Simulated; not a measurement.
# RaF2 (Fm-3m): phonons and vibrational spectra

How does RaF2 (Fm-3m) vibrate, and is this structure a minimum?

Main program and level: unnamed code; DFT PBEsol, scalar-relativistic, plane waves, PAW.

The database entry behind the starting cell is an old determination (1936), so it need not match the best structure at ambient conditions.

## 1. Starting point

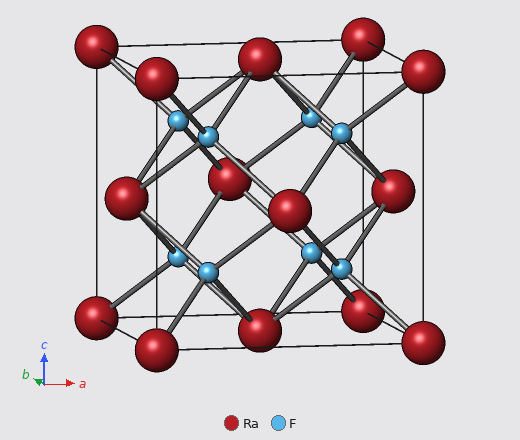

The cell as given, slightly off an axis (radium red, fluorine blue). This picture shows the conventional cell, with its axes. Some periodic images of atoms are drawn too.

## 2. Bringing the structure to rest

The volume is held at the value of the starting cell, and symmetry leaves nothing else free, so this is a single point.

File input.yaml:

```yaml
crystal:
  lattice:
    - [0.0, 3.184, 3.184]
    - [3.184, 0.0, 3.184]
    - [3.184, 3.184, 0.0]
  atoms:
    - { symbol: Ra, position: [0.0, 0.0, 0.0] }
    - { symbol: F, position: [0.25, 0.25, 0.25] }
    - { symbol: F, position: [0.75, 0.75, 0.75] }
kpoints:
  mp_grid: { grid: [6, 6, 6] }
hamiltonian:
  xc: pbesol
scf:
  occupations: { method: gaussian, width: 0.02 }
output:
  forces: true
  stress: true
  eigenvalues: true
```

Run with:

```bash
$ dft run input.yaml --threads 8 --pin off --max-ram 16384MiB --backend cpu --events-out ev --progress --plain --runs-dir out
```

Numbers of over 12 decimals in the logs are rounded to 6 here.

The program printed:

```text
Engine: dft, x86_64-unknown-linux-gnu
Pseudopotentials: kind: paw
Pseudopotential: Ra, paw, valence charge 20, recommended cutoff 540 eV (normal), Ra.paw
Pseudopotential: F, paw, valence charge 7, recommended cutoff 420 eV (normal), F.paw
Functional definition: PBEsol
  exchange = pbesol_x
  correlation = pbesol_c
Crystal: 3 atoms, lattice volume = 64.558 Å³
Basis set: ecut = 540 eV, 1837 PW (Γ), exchange–correlation on 80×80×80 points (8 copies of the dense FFT grid, shifted against one another)
Bands: 21, of which v1, the nominal top of the filled ones, is band 17 counted from 1 (16 counted from 0)
Symmetry: 48 space group operations
Space group: Fm-3m (ITA 225), of the structure as read, at distance tolerance 4.0e-5 Å
k-points: 16 of 216
Non-local potential: Ra, projectors of the file, l = 0: 3, l = 1: 3, l = 2: 3, l = 3: 3
Non-local potential: F, projectors of the file, l = 0: 2, l = 1: 2, l = 2: 1
PAW form: soft (Blöchl's): semilocal exchange-correlation on the pseudo side does not see the compensation charge
PAW frozen core: Ra, regenerated for the run's functional, and the local potential with it (the file was generated under x = pbe(κ = 0.804, μ = 0.219515), c = pbe(β = 0.066725))
PAW frozen core: F, regenerated for the run's functional, and the local potential with it (the file was generated under x = pbe(κ = 0.804, μ = 0.219515), c = pbe(β = 0.066725))
PAW one-centre angular grid: Ra, 590 points (default); XC on 64 Gauss nodes
PAW one-centre angular grid: F, 110 points (default); XC on 64 Gauss nodes
Initial density: superposition of atomic densities (chi_scale 0.1, normalization cell, long waves kept (reshape's long-wave potential 0.00 eV rms))
Initial wavefunctions: pseudopotential atomic-orbital guess
Functional: x = pbesol(κ = 0.804, μ = 0.123457), c = pbesol(β = 0.046)
SCF iter   1: F=—  HF=-16800.466238 eV  |F-HF|=—  |Δ(HF+E_count)|=         —  Δρ=2.34e-1  dr2=3.31e1  ethr=3.10e-3  ⟨swp⟩=10.1  Hψ=2319  notcnv=0
preconditioner: auto → none  [insulator: Δε(μ)=2.296 eV  Ē_g=12.792 eV  σ=0.020 eV  W_gap=1.00  n_scr=14 (ndim 8)  ℏωp=21.7 eV  f_vac=0.027  D(μ)=0.00/eV (n_scr^D=0)  ε∞_Penn≈3.9]
SCF iter   2: F=—  HF=-16797.098533 eV  |F-HF|=—  |Δ(HF+E_count)|=    3.37e0  Δρ=1.97e-1  dr2=1.60e1  ethr=3.10e-3  ⟨swp⟩=6.1  Hψ=1148  notcnv=0  defer=1
SCF iter   3: F=—  HF=-16792.114779 eV  |F-HF|=—  |Δ(HF+E_count)|=    4.98e0  Δρ=3.14e-2  dr2=5.73e-1  ethr=3.10e-3  ⟨swp⟩=4.6  Hψ=907  notcnv=0
SCF iter   4: F=—  HF=-16792.065726 eV  |F-HF|=—  |Δ(HF+E_count)|=   4.91e-2  Δρ=1.65e-2  dr2=1.23e-1  ethr=1.69e-3  ⟨swp⟩=2.8  Hψ=721  notcnv=0
SCF iter   5: F=—  HF=-16792.040327 eV  |F-HF|=—  |Δ(HF+E_count)|=   2.54e-2  Δρ=1.41e-3  dr2=1.21e-3  ethr=3.62e-4  ⟨swp⟩=3.1  Hψ=645  notcnv=0
SCF iter   6: F=—  HF=-16792.041495 eV  |F-HF|=—  |Δ(HF+E_count)|=   1.17e-3  Δρ=3.11e-4  dr2=4.54e-5  ethr=3.56e-6  ⟨swp⟩=3.2  Hψ=638  notcnv=0
SCF iter   7: F=—  HF=-16792.041593 eV  |F-HF|=—  |Δ(HF+E_count)|=   9.85e-5  Δρ=5.88e-5  dr2=2.50e-6  ethr=1.34e-7  ⟨swp⟩=2.0  Hψ=508  notcnv=0
SCF iter   8: F=—  HF=-16792.041594 eV  |F-HF|=—  |Δ(HF+E_count)|=   5.22e-7  Δρ=2.69e-5  dr2=4.86e-7  ethr=7.34e-9  ⟨swp⟩=2.2  Hψ=455  notcnv=0
SCF iter   9: F=-16792.041594 eV  HF=-16792.041594 eV  |F-HF|=6.87e-9  |Δ(HF+E_count)|=   8.56e-8  Δρ=3.39e-6  dr2=9.53e-9  ethr=2.94e-10  ⟨swp⟩=8.7  Hψ=1937  notcnv=0
SCF 1 converged in 9 iterations: F = -16792.041594 eV  dr2 = 9.53e-9
  greatest PAW one-centre occupation: 0.994 electrons in one spin orbital (limit 2), on the Ra atom at site 0 (counted from 0), in its partial waves of l = 2
SCF converged after 9 iterations
Free energy (F): -16792.041594 eV
Harris-Foulkes:  -16792.041594 eV  (|F-HF|=6.87e-9)
Internal energy: -16792.041594 eV  (E = F + TS)
E sigma→0 (E₀):  -16792.041594 eV
Fermi energy:    7.622464 eV
--- Per-component energies (eV) ---
  E_band       = -599.301499
  E_kinetic    = 738.707407
  E_local      = -4094.707153  (includes V_loc(G=0)·N_el)
  E_nonlocal   = 636.222227
  E_hartree    = 1537.419002
  E_xc         = -752.977141
  E_vxc        = -400.772423  (∫ρ·V_xc dr)
  E_paw        = -11647.007330  (= ΣΔE_a)
  E_vpaw       = -553.587776  (= ΣTr[D̂ρ^β])
  E_aug_tail   = 0.001364  (compensation charges beyond the density's cutoff)
  E_ewald      = -3210.003068
  E_core_change = 0.303100  (= ΣΔE_core)
  E_smearing   = -0.000000  (= −TS)
  E_closure    = -0.000000  (closes the sum)
  Σ components = -16792.041594   (vs F -16792.041594, Δ=0.00e0)
--- Forces (eV/Å), atoms counted from 1 ---
  atom   1  Ra    -0.00000000     0.00000000     0.00000000
  atom   2  F      0.00000000     0.00000000     0.00000000
  atom   3  F      0.00000000    -0.00000000    -0.00000000
  max |Σ_I F_I| component: 3.70e-17 eV/Å
--- Stress (GPa, compression-positive) ---
       -0.961550       0.000000      -0.000000
       -0.000000      -0.961550      -0.000000
       -0.000000      -0.000000      -0.961550
  P = ⅓ Tr σ = -0.9615 GPa (-9.615 kbar)
--- Band table (eV; the first three rows and the last of 16) ---
  k-point 0: bands = [... 13 lower, 3.1844, 4.4929, 4.4929, 4.4929, 10.6068, 14.3775, 14.3775, 16.4906]
  k-point 1: bands = [... 13 lower, 3.4772, 4.2961, 4.4854, 4.4854, 11.2816, 14.2843, 14.2843, 16.0759]
  k-point 2: bands = [... 13 lower, 3.9366, 4.1173, 4.5018, 4.5018, 12.5993, 14.1957, 14.1957, 14.9489]
  k-point 15: bands = [... 13 lower, 4.2837, 4.3144, 4.3769, 4.4454, 12.0357, 14.3666, 15.1077, 15.6390]
```

Run time: 0.38 s. Hardware: 8 threads of Intel Xeon 6975P-C (Granite Rapids), shared host; peak memory 0.55 GiB.

Reading the cycles: dr2 is the Hartree energy of the density residual (eV), the measure of convergence; HF is the Harris–Foulkes estimate of the energy, which meets the free energy F at convergence.

This step gave:

| Property | Result |
| --- | --- |
| pressure | -0.9615 GPa |
| gap on the k-mesh | 5.969 eV |
| volume per atom | 21.52 Å³ |
| direct gap on mesh | 6.114 eV |

At this level the gap is 5.97 eV on the k-mesh of the self-consistent run, which can miss the band edges.

## 3. Relaxing to small forces for the phonons

Symmetry and the fixed volume leave nothing to relax, so a single point is run on the k mesh and occupations of the first response run.

input.yaml, the sections that differ from step 2:

```yaml
kpoints:
  mp_grid: { grid: [8, 8, 8] }
scf:
  occupations: { method: fixed }
# crystal, hamiltonian, output: as in step 2
```

The program printed:

```text
[...]
Crystal: 3 atoms, lattice volume = 64.558 Å³
Basis set: ecut = 540 eV, 1837 PW (Γ), exchange–correlation on 80×80×80 points (8 copies of the dense FFT grid, shifted against one another)
Bands: 21, of which v1, the nominal top of the filled ones, is band 17 counted from 1 (16 counted from 0)
Symmetry: 48 space group operations
[...]
k-points: 29 of 512
[...]
--- Band table (eV; the first three rows and the last of 29) ---
  k-point 0: bands = [... 13 lower, 3.1844, 4.4929, 4.4929, 4.4929, 10.6069, 14.3775, 14.3775, 16.4906]
  k-point 1: bands = [... 13 lower, 3.3568, 4.3724, 4.4875, 4.4875, 11.0043, 14.3179, 14.3179, 16.2489]
  k-point 2: bands = [... 13 lower, 3.7596, 4.1412, 4.4875, 4.4875, 11.9415, 14.2267, 14.2267, 15.5856]
  k-point 28: bands = [... 13 lower, 4.2967, 4.3132, 4.3629, 4.3629, 12.1090, 14.8371, 14.9076, 14.9076]
[key lines of the parts left out:]
SCF converged after 9 iterations
Free energy (F): -16792.041591 eV
Fermi energy:    4.665822 eV
P = ⅓ Tr σ = -0.9616 GPa (-9.616 kbar)
```

Wall time 0.47 s (8 threads); peak memory 0.58 GiB.

This step gave:

```
pressure          : -0.9616 GPa
gap on the k-mesh : 5.941 eV
```

The forces vanish by symmetry. The volume is held at 21.52 Å³/atom, so a pressure of -0.96 GPa remains at this level.

## 4. Zone-centre response

The zone centre comes first: it holds the modes that light can see, as far as symmetry allows. The response to a homogeneous field gives the Born charges and the dielectric tensor.

Changes to input.yaml since step 3:

```diff
@@ -16,4 +16,6 @@
 output:
-  forces: true
-  stress: true
   eigenvalues: true
+phonons:
+  method: dfpt
+  dielectric: true
+  rigid_motions: translations
```

The program printed:

```text
[...]
Crystal: 3 atoms, lattice volume = 64.558 Å³
Basis set: ecut = 540 eV, 1837 PW (Γ), exchange–correlation on 80×80×80 points (8 copies of the dense FFT grid, shifted against one another)
Bands: 21, of which v1, the nominal top of the filled ones, is band 17 counted from 1 (16 counted from 0)
Symmetry: 48 space group operations
k-points: 95 of 512 (irreducible under 4 space group operations, time reversal used)
[...]
SCF iter   1: F=—  HF=-16800.465905 eV  |F-HF|=—  |Δ(HF+E_count)|=         —  Δρ=2.34e-1  dr2=3.30e1  ethr=3.10e-3  ⟨swp⟩=6.3  Hψ=9154  notcnv=0  defer=137
[...]
SCF iter  11: F=-16792.041591 eV  HF=-16792.041591 eV  |F-HF|=7.28e-12  |Δ(HF+E_count)|=  3.64e-11  Δρ=2.43e-8  dr2=1.96e-13  ethr=1.00e-12  ⟨swp⟩=11.1  Hψ=15293  notcnv=0
SCF 1 converged in 11 iterations: F = -16792.041591 eV  dr2 = 1.96e-13
[...]
DFPT response loops at Γ: preconditioner auto → none (the input reference at scf.mixing.eps_inf says where Resta's filter doesn't serve); β = 0.50; Broyden in place of MSR1
SCF converged after 11 iterations
Free energy (F): -16792.041591 eV
[...]
Internal energy: -16792.041591 eV  (E = F + TS)
E sigma→0 (E₀):  -16792.041591 eV
Fermi energy:    4.665926 eV
[...]
--- Band table (eV; the first three rows and the last of 95) ---
  k-point 0: bands = [... 13 lower, 3.1845, 4.4930, 4.4930, 4.4930, 10.6069, 14.3775, 14.3775, 16.4907]
  k-point 1: bands = [... 13 lower, 3.3569, 4.3725, 4.4876, 4.4876, 11.0044, 14.3179, 14.3179, 16.2490]
  k-point 2: bands = [... 13 lower, 3.7597, 4.1413, 4.4876, 4.4876, 11.9416, 14.2267, 14.2267, 15.5856]
  k-point 94: bands = [... 13 lower, 4.2968, 4.3133, 4.3630, 4.3630, 12.1090, 14.8371, 14.9076, 14.9076]
--- Phonons (Γ-DFPT): 2 representative perturbations + reference, on 95 of 512 k-points (Σ response iterations 7) ---
  k mesh reduced under 4 symmetry operations, with k and −k counted as one. Each operation leaves every solved perturbation unchanged. A smaller set is not considered because the run solves the response to a homogeneous field
  ASR residual: 1.270e-4 → 0.000e0 eV/Å²; symmetrization residual: 3.083e-6 eV/Å²
  ASR residual per site (eV/Å²): 1.27e-4 4.66e-6 4.66e-6
  Γ frequencies (cm⁻¹): 0.00 0.00 0.00 158.72 158.72 158.72 221.27 221.27 221.27
  ε∞ (high-frequency dielectric tensor):
        2.427023    -0.000000     0.000000
        0.000000     2.427023     0.000000
       -0.000000     0.000000     2.427023
  ε⁰ (static dielectric tensor: ions relaxed, cell fixed):
        8.910678    -0.000000     0.000000
       -0.000000     8.910678     0.000000
        0.000000     0.000000     8.910678
  ε⁰ − ε∞ (ionic part):
        6.483655    -0.000000     0.000000
       -0.000000     6.483655     0.000000
        0.000000     0.000000     6.483655
  softest optical mode at Γ: 158.72 cm⁻¹; the repairs (sum rule, projections) moved no ω² at Γ by more than (0.74 cm⁻¹)²
  Born effective charges Z* (e; rows j = field, columns β = displacement):
    site 0:
         2.64015   -0.00000    0.00000
         0.00000    2.64015    0.00000
         0.00000    0.00000    2.64015
    site 1:
        -1.32008    0.00000   -0.00000
        -0.00000   -1.32008   -0.00000
         0.00000   -0.00000   -1.32008
    site 2:
        -1.32008    0.00000    0.00000
        -0.00000   -1.32008   -0.00000
         0.00000   -0.00000   -1.32008
  Z* charge neutrality: 7.649e-6 e pre-enforcement
  k-mesh period / interband length: 36.0 Å / 1.06 Å = 33.87 at k = (0.0000, 0.0000, 0.0000), direct gap 6.114 eV — 14 or more, which is no proof of convergence
  optical modes at Γ without the LO–TO term, one row a degenerate level:
      ω (cm⁻¹)  modes    IR ((D/Å)²/amu)
        158.72      3            14.8313
        221.27      3             0.0000
  optical modes at Γ + LO–TO along q̂ = [1.0000, 0.0000, 0.0000]:
      ω (cm⁻¹)  modes    IR ((D/Å)²/amu)
        158.72      2             9.8875
        221.27      3             0.0000
        304.12      1             4.9438
  optical modes at Γ + LO–TO along q̂ = [0.0000, 1.0000, 0.0000]:
      ω (cm⁻¹)  modes    IR ((D/Å)²/amu)
        158.72      2             9.8875
        221.27      3             0.0000
        304.12      1             4.9438
  optical modes at Γ + LO–TO along q̂ = [0.0000, 0.0000, 1.0000]:
      ω (cm⁻¹)  modes    IR ((D/Å)²/amu)
        158.72      2             9.8875
        221.27      3             0.0000
        304.12      1             4.9438
```

Elapsed: 8.4 s, on 8 threads; peak memory 1.3 GiB; 58 s of CPU time.

This step gave:

```yaml
sum_rule_residual_before_enforcement: 1.27e-4 eV/Å²
miss_of_the_charge_sum_rule: 7.65e-6 e
point_group: m-3m
highest_optical_mode_at_the_zone_centre_no_lo_to_term: 221.3 cm⁻¹
lowest_optical_zone_centre_mode: 158.7 cm⁻¹
mean_high_frequency_dielectric_constant: 2.427
largest_born_charge_third_of_the_trace: 2.640 e
mean_static_dielectric_constant: 8.911
top_of_the_zone_centre_spectrum_with_the_field: 304.1 cm⁻¹
```

Without the LO-TO term. Patterns of degenerate modes are one choice out of their space. Modes at Γ, with each element's share of the kinetic energy:

| mode | frequency (cm⁻¹) | symmetry | Ra % | F % |
| --- | --- | --- | --- | --- |
| 1 | 0.0 | acoustic | 86 | 14 |
| 2 | 0.0 | acoustic | 86 | 14 |
| 3 | 0.0 | acoustic | 86 | 14 |
| 4 | 158.7 | T1u | 14 | 86 |
| 5 | 158.7 | T1u | 14 | 86 |
| 6 | 158.7 | T1u | 14 | 86 |
| 7 | 221.3 | T2g | 0 | 100 |
| 8 | 221.3 | T2g | 0 | 100 |
| 9 | 221.3 | T2g | 0 | 100 |

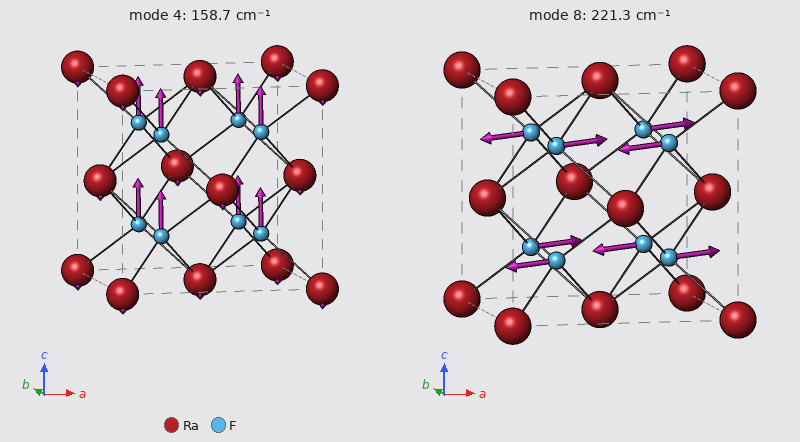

Displacement patterns of modes 4 and 8 at Γ; arrows are exaggerated. Some periodic images of atoms are drawn too.

Optical modes at the zone centre, without and with the macroscopic field of the longitudinal modes; each column is sorted by frequency, so a row need not hold one and the same mode. Modes with and without the field, by row:

| rank among optical modes | no field (cm⁻¹) | q along (1, 0, 0) (cm⁻¹) |
| --- | --- | --- |
| 1 | 158.7 | 158.7 |
| 2 | 158.7 | 158.7 |
| 3 | 158.7 | 221.3 |
| 4 | 221.3 | 221.3 |
| 5 | 221.3 | 221.3 |
| 6 | 221.3 | 304.1 |

Born charge (rows field, columns displacement) (e), principal values of the symmetric part by kind of site:

| atom | atoms with these values | low | middle | high | mean |
| --- | --- | --- | --- | --- | --- |
| Ra1 | 1 | 2.64 | 2.64 | 2.64 | 2.64 |
| F2 | 2 | -1.32 | -1.32 | -1.32 | -1.32 |

In full for F2:

```
-1.32  0.00  0.00
 0.00 -1.32  0.00
 0.00  0.00 -1.32
```

High-frequency dielectric tensor:

```
2.43 0.00 0.00
0.00 2.43 0.00
0.00 0.00 2.43
```

Static dielectric tensor (ions relaxed, fixed cell):

```
8.91 0.00 0.00
0.00 8.91 0.00
0.00 0.00 8.91
```

Transverse modes. Infrared lines, with heights relative to the strongest:

| position (cm⁻¹) | label | relative intensity |
| --- | --- | --- |
| 159 | T1u | 100 |
| 221 | T2g | 0.0 |

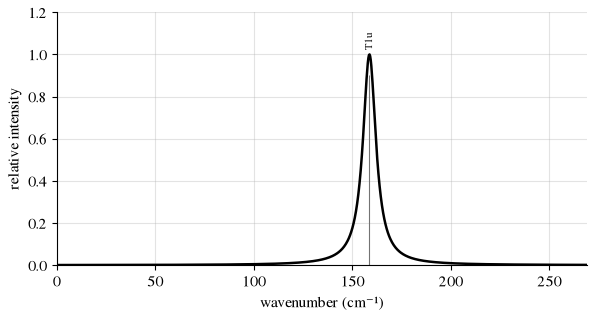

The infrared spectrum, broadened with Lorentzians of width 8 cm⁻¹; bars mark the lines.

Before it was imposed, the acoustic sum rule was missed by 1.3e-4 eV/Å² and the charge sum rule by 7.6e-6 e. Small misses are needed for a sound result but don't prove that mesh and cutoff are converged. The lowest optical mode is real, 159 cm⁻¹.

[end of part 1 of 2]

[Logs are printed without paths, hosts, clocks, repeated set-up lines and the standing remarks that a program may print on its own settings, such as how far it seeks lower states.]

[Hosts, paths, dates, database ids (printed as entryN), source tags and the programs' standing remarks are cut or masked in the printed files.]
